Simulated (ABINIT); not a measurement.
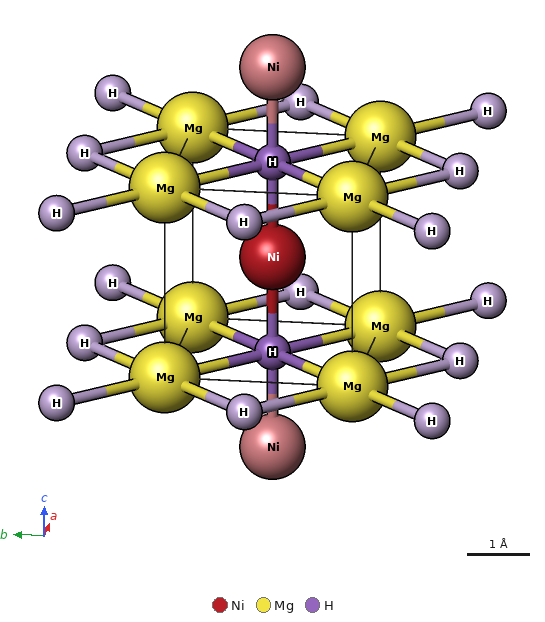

Figure 1. The structure as given in the input (ball-and-stick view of the cell of the calculation, seen at an oblique angle; neighbours outside the cell are drawn fainter). An atom can appear more than once, as a periodic image. Near neighbours in the periodic cell (some may lie outside the picture): Ni has 2 H at 1.63 Å; Mg has 4 H at 2.18 Å; H has 4 Mg at 2.18 Å and 2 Ni at 1.63 Å.

# MgNiH: hubbard response calculation (part 1 of 4)

System: MgNiH (P4/mmm, 3 atoms in the cell).
Method: Kohn-Sham DFT of a periodic cell, LDA, DFT+U, JTH PAW LDA v2.0, spin-polarised (ABINIT 10.8.3).

The structure derives from a Materials Project entry.

**Output**
```
.Version 10.8.3 of ABINIT
 DATASET    1 : space group P1 (#  1); Bravais aP (primitive triclinic)
================================================================================
 Values of the parameters that define the memory need for DATASET  1.
     intxc =       0    ionmov =       0      iscf =      17    lmnmax =      18
     lnmax =       6     mgfft =      36  mpssoang =       3    mqgrid =    3001
     natom =       3  nloc_mem =       2    nspden =       2   nspinor =       1
    nsppol =       2      nsym =       1    n1xccc =       1    ntypat =       3
    occopt =       3   xclevel =       1
       mpw =        2638          nfft =       46656          nkpt =          36
 PAW method is used; the additional fine FFT grid is defined by:
   mgfftf=        45    nfftf =     91125
================================================================================
================================================================================

 DATASET    2 : space group P1 (#  1); Bravais aP (primitive triclinic)
================================================================================
 Values of the parameters that define the memory need for DATASET  2.
     intxc =       0    ionmov =       0      iscf =      17    lmnmax =      18
     lnmax =       6     mgfft =      36  mpssoang =       3    mqgrid =    3001
     natom =       3  nloc_mem =       2    nspden =       2   nspinor =       1
    nsppol =       2      nsym =       1    n1xccc =       1    ntypat =       3
    occopt =       3   xclevel =       1
       mpw =        2638          nfft =       46656          nkpt =          36
 PAW method is used; the additional fine FFT grid is defined by:
   mgfftf=        45    nfftf =     91125
================================================================================
================================================================================

 DATASET    3 : space group P1 (#  1); Bravais aP (primitive triclinic)
================================================================================
 Values of the parameters that define the memory need for DATASET  3.
     intxc =       0    ionmov =       0      iscf =      17    lmnmax =      18
     lnmax =       6     mgfft =      36  mpssoang =       3    mqgrid =    3001
     natom =       3  nloc_mem =       2    nspden =       2   nspinor =       1
    nsppol =       2      nsym =       1    n1xccc =       1    ntypat =       3
    occopt =       3   xclevel =       1
       mpw =        2638          nfft =       46656          nkpt =          36
 PAW method is used; the additional fine FFT grid is defined by:
   mgfftf=        45    nfftf =     91125
================================================================================
================================================================================

--------------------------------------------------------------------------------
------------- Echo of variables that govern the present computation ------------
--------------------------------------------------------------------------------
 -outvars: echo values of preprocessed input variables --------
            acell      5.8356953748E+00  5.8356953748E+00  6.1548833455E+00 Bohr
              amu      5.86900000E+01  2.43050000E+01  1.00794000E+00
         atvshift1      -0.00367   -0.00367   -0.00367   -0.00367   -0.00367
                        -0.00367   -0.00367   -0.00367   -0.00367   -0.00367
                         0.00000    0.00000    0.00000    0.00000    0.00000
                         0.00000    0.00000    0.00000    0.00000    0.00000
                         0.00000    0.00000    0.00000    0.00000    0.00000
                         0.00000    0.00000    0.00000    0.00000    0.00000
         atvshift2       0.00184    0.00184    0.00184    0.00184    0.00184
                         0.00184    0.00184    0.00184    0.00184    0.00184
                         0.00000    0.00000    0.00000    0.00000    0.00000
                         0.00000    0.00000    0.00000    0.00000    0.00000
                         0.00000    0.00000    0.00000    0.00000    0.00000
                         0.00000    0.00000    0.00000    0.00000    0.00000
         atvshift3       0.00367    0.00367    0.00367    0.00367    0.00367
                         0.00367    0.00367    0.00367    0.00367    0.00367
                         0.00000    0.00000    0.00000    0.00000    0.00000
                         0.00000    0.00000    0.00000    0.00000    0.00000
                         0.00000    0.00000    0.00000    0.00000    0.00000
                         0.00000    0.00000    0.00000    0.00000    0.00000
           diemix      4.50000000E-01
        dmatpuopt           1
             ecut      4.10000000E+01 Hartree
           irdwfk           1
              ixc           7
           jdtset        1    2    3
           kptopt           2
         kptrlatt        4    0    0      0    4    0      0    0    4
          kptrlen      2.33427815E+01
            lpawu           2      -1      -1
         macro_uj        1
            natom           3
            nband          19
        natvshift        5
           ndtset           3
            ngfft          36      36      36
          ngfftdg          45      45      45
             nkpt          36
           nspden           2
           nsppol           2
            nstep         120
             nsym           1
           ntypat           3
           occopt           3
        pawecutdg      6.30000000E+01 Hartree
           pawujv1    -3.6749322176E-03 Hartree
           pawujv2     1.8374661088E-03 Hartree
           pawujv3     3.6749322176E-03 Hartree
           prtden           0
        prtebands           0
           prteig           0
            prtwf           0
          spgroup           1
           spinat      0.0000000000E+00  0.0000000000E+00  1.0000000000E+00
                       0.0000000000E+00  0.0000000000E+00  0.0000000000E+00
                       0.0000000000E+00  0.0000000000E+00  0.0000000000E+00
           tolvrs      1.00000000E-09
           tsmear      1.83747000E-03 Hartree
            typat      1  2  3
          usepawu           1
           useylm           1
           xangst      1.5440585000E+00  1.5440585000E+00  1.6285120000E+00
                       0.0000000000E+00  0.0000000000E+00  0.0000000000E+00
                       1.5440585000E+00  1.5440585000E+00  0.0000000000E+00
            xcart      2.9178476874E+00  2.9178476874E+00  3.0774416728E+00
                       0.0000000000E+00  0.0000000000E+00  0.0000000000E+00
                       2.9178476874E+00  2.9178476874E+00  0.0000000000E+00
             xred      5.0000000000E-01  5.0000000000E-01  5.0000000000E-01
                       0.0000000000E+00  0.0000000000E+00  0.0000000000E+00
                       5.0000000000E-01  5.0000000000E-01  0.0000000000E+00
            znucl       28.00000   12.00000    1.00000

================================================================================

 chkinp: Checking input parameters for consistency, jdtset=   1.

 chkinp: Checking input parameters for consistency, jdtset=   2.

 chkinp: Checking input parameters for consistency, jdtset=   3.

================================================================================
== DATASET  1 ==================================================================

--- !DatasetInfo
iteration_state: {dtset: 1, }
dimensions: {natom: 3, nkpt: 36, mband: 19, nsppol: 2, nspinor: 1, nspden: 2, mpw: 2638, }
cutoff_energies: {ecut:  41.0, pawecutdg:  63.0, }
electrons: {nelect:   2.90000000E+01, charge:   0.00000000E+00, occopt:   3.00000000E+00, tsmear:   1.83747000E-03, }
meta: {optdriver: 0, ionmov: 0, optcell: 0, iscf: 17, paral_kgb: 0, }
...

 Exchange-correlation functional for the present dataset will be:
  LDA: Perdew-Wang 92 LSD fit to Ceperley-Alder data - ixc=7
  J.P.Perdew and Y.Wang, PRB 45, 13244 (1992)

 Real(R)+Recip(G) space primitive vectors, cartesian coordinates (Bohr,Bohr^-1):
 R(1)=  5.8356954  0.0000000  0.0000000  G(1)=  0.1713592  0.0000000  0.0000000
 R(2)=  0.0000000  5.8356954  0.0000000  G(2)=  0.0000000  0.1713592  0.0000000
 R(3)=  0.0000000  0.0000000  6.1548833  G(3)=  0.0000000  0.0000000  0.1624726
 Unit cell volume ucvol=  2.0960665E+02 bohr^3
 Angles (23,13,12)=  9.00000000E+01  9.00000000E+01  9.00000000E+01 degrees

 Coarse grid specifications (used for wave-functions):

 getcut: wavevector=  0.0000  0.0000  0.0000  ngfft=  36  36  36
         ecut(hartree)=     41.000   => boxcut(ratio)=   2.02920

 Fine grid specifications (used for densities):

 getcut: wavevector=  0.0000  0.0000  0.0000  ngfft=  45  45  45
         ecut(hartree)=     63.000   => boxcut(ratio)=   2.00077

--- Pseudopotential description ------------------------------------------------
- pspini: atom type   1  psp file is ./Ni.LDA_PW-JTH.xml
 Pseudopotential format is: paw10
 basis_size (lnmax)=  6 (lmn_size= 18), orbitals=   0   0   1   1   2   2
 Spheres core radius: rc_sph= 1.81432190
 Shapefunction is SIN type: shapef(r)=[sin(pi*r/rshp)/(pi*r/rshp)]**2
 Radius for shape functions =  1.60094920
 Compensation charge density is not taken into account in XC energy/potential

- pspini: atom type   2  psp file is ./Mg.LDA_PW-JTH.xml
 Pseudopotential format is: paw10
 basis_size (lnmax)=  4 (lmn_size=  8), orbitals=   0   0   1   1
 Spheres core radius: rc_sph= 1.90157919
 Shapefunction is SIN type: shapef(r)=[sin(pi*r/rshp)/(pi*r/rshp)]**2
 Radius for shape functions =  1.70710089
 Compensation charge density is not taken into account in XC energy/potential

- pspini: atom type   3  psp file is ./H.LDA_PW-JTH.xml
 Pseudopotential format is: paw10
 basis_size (lnmax)=  3 (lmn_size=  5), orbitals=   0   0   1
 Spheres core radius: rc_sph= 0.99495033
 Shapefunction is SIN type: shapef(r)=[sin(pi*r/rshp)/(pi*r/rshp)]**2
 Radius for shape functions =  0.79672474
 Compensation charge density is not taken into account in XC energy/potential

   9.54846133E+02                                ecore*ucvol(ha*bohr**3)
--------------------------------------------------------------------------------

-inwffil : will read wavefunctions from disk file runi_DS1_WFK

 ******************************************
 DFT+U Method used: FLL
 ******************************************

================================================================================

--- !BeginCycle
iteration_state: {dtset: 1, }
solver: {iscf: 17, nstep: 120, nline: 4, wfoptalg: 10, }
tolerances: {tolvrs: 1.00E-09, }
...

     iter   Etot(hartree)      deltaE(h)  residm     nres2   difmagsph maxmagsph
 ETOT  1  -235.12137911237    -2.351E+02 1.083E-05 6.388E-02 6.940E-08 6.940E-08
 ETOT  2  -235.12147291961    -9.381E-05 2.312E-05 2.070E-01 2.087E-07 1.393E-07
 ETOT  3  -235.12133400637     1.389E-04 2.728E-05 2.589E-04 8.742E-06 8.603E-06
 ETOT  4  -235.12133575006    -1.744E-06 2.324E-05 6.266E-05 7.427E-06 1.175E-06
 ETOT  5  -235.12133564803     1.020E-07 4.169E-05 6.606E-06 6.607E-08 1.241E-06
 ETOT  6  -235.12133563698     1.104E-08 3.067E-05 7.275E-07 4.636E-07 7.777E-07
 ETOT  7  -235.12133563549     1.492E-09 4.485E-05 1.481E-08 2.365E-07 5.412E-07
 ETOT  8  -235.12133563549    -1.450E-12 3.338E-05 1.405E-08 2.572E-07 2.840E-07
 ETOT  9  -235.12133563548     1.043E-11 4.740E-05 6.505E-10 9.491E-08 1.891E-07

 At SCF step    9       nres2   =  6.50E-10 < tolvrs=  1.00E-09 =>converged.

 Cartesian components of stress tensor (hartree/bohr^3)
  sigma(1 1)=  1.14652700E-04  sigma(3 2)= -6.14128169E-13
  sigma(2 2)=  1.14652793E-04  sigma(3 1)= -5.92902719E-13
  sigma(3 3)=  4.42842041E-04  sigma(2 1)= -8.41780063E-11

--- !ResultsGS
iteration_state: {dtset: 1, }
comment   : Summary of ground state results
lattice_vectors:
- [  5.8356954,   0.0000000,   0.0000000, ]
- [  0.0000000,   5.8356954,   0.0000000, ]
- [  0.0000000,   0.0000000,   6.1548833, ]
lattice_lengths: [   5.83570,    5.83570,    6.15488, ]
lattice_angles: [ 90.000,  90.000,  90.000, ] # degrees, (23, 13, 12)
lattice_volume:   2.0960665E+02
convergence: {deltae:  1.043E-11, res2:  6.505E-10, residm:  4.740E-05, diffor: null, }
etotal    :  -2.35121336E+02
entropy   :   0.00000000E+00
fermie    :   2.86046985E-01
cartesian_stress_tensor: # hartree/bohr^3
- [  1.14652700E-04,  -8.41780063E-11,  -5.92902719E-13, ]
- [ -8.41780063E-11,   1.14652793E-04,  -6.14128169E-13, ]
- [ -5.92902719E-13,  -6.14128169E-13,   4.42842041E-04, ]
pressure_GPa:  -6.5918E+00
xred      :
- [  5.0000E-01,   5.0000E-01,   5.0000E-01, Ni]
- [  0.0000E+00,   0.0000E+00,   0.0000E+00, Mg]
- [  5.0000E-01,   5.0000E-01,   0.0000E+00,  H]
cartesian_forces: # hartree/bohr
- [  4.22333898E-10,  -1.52330205E-10,   9.75645929E-11, ]
- [ -5.38832944E-10,   1.22919796E-10,  -7.84235479E-11, ]
- [  1.16499047E-10,   2.94104090E-11,  -1.91410449E-11, ]
force_length_stats: {min:   1.21669140E-10, max:   5.58211851E-10, mean:   3.79775169E-10, }
...

 Integrated electronic and magnetization densities in atomic spheres:
 ------------------------------------------------------------------------------------------------------------
 Radius=ratsph(iatom), smearing ratsm=  0.0000. Diff(up-dn)=approximate z local magnetic moment.
    Atom    Radius    up_density   dn_density  Total(up+dn)  Diff(up-dn)
    1 Ni   1.81432     7.966341     7.966341     15.932681    -0.000000
    2 Mg   1.90158     4.129876     4.129876      8.259753     0.000000
    3  H   0.99495     0.227528     0.227528      0.455055     0.000000
 ------------------------------------------------------------------------------------------------------------
  Sum:                12.323745    12.323745     24.647489    -0.000000
 Total magnetization (from the atomic spheres):               -0.000000
 Total magnetization (exact up - dn):                         -0.000000

 ---------- DFT+U DATA ---------------------------------------------------

 ====== For Atom     1, occupations for correlated orbitals. lpawu =   2

 Atom   1. Occ. for lpawu and for spin  1 =   3.45823
 Atom   1. Occ. for lpawu and for spin  2 =   3.45823
 => On atom   1,  local Mag. for lpawu is        0.000000

 == Occupation matrix for correlated orbitals:

 Occupation matrix for spin  1
     0.72692    0.00000    0.00000   -0.00000   -0.00000
     0.00000    0.70894   -0.00000    0.00000    0.00000
     0.00000   -0.00000    0.61992    0.00000    0.00000
    -0.00000    0.00000    0.00000    0.70894    0.00000
    -0.00000    0.00000    0.00000    0.00000    0.69352

 Occupation matrix for spin  2
     0.72692    0.00000    0.00000   -0.00000   -0.00000
     0.00000    0.70894   -0.00000   -0.00000   -0.00000
     0.00000   -0.00000    0.61992    0.00000   -0.00000
    -0.00000   -0.00000    0.00000    0.70894    0.00000
    -0.00000   -0.00000   -0.00000    0.00000    0.69352

 ---------- calculate U, (J) start ----------

 All pawujat  ok and equal to   1
 macro_uj=1 and nspden=2: standard determination of Hubbard U-parameter

*********************************************************************
************************  Linear Response U  ************************

 Info printed for perturbed atom:    1

  Perturbations           Occupations
 --------------- -----------------------------
    alpha [eV]     Unscreened      Screened
 --------------- -----------------------------
   0.0000000000   6.9063143212   6.9063143212
  -0.1000000000   6.9214927237   6.9164712832
```

Run time: the ABINIT run behind this (3 atoms in its input) needed 3.8 min of wall time on one thread of Intel Xeon 6975P-C (Granite Rapids). The host was shared, so the time is rough.
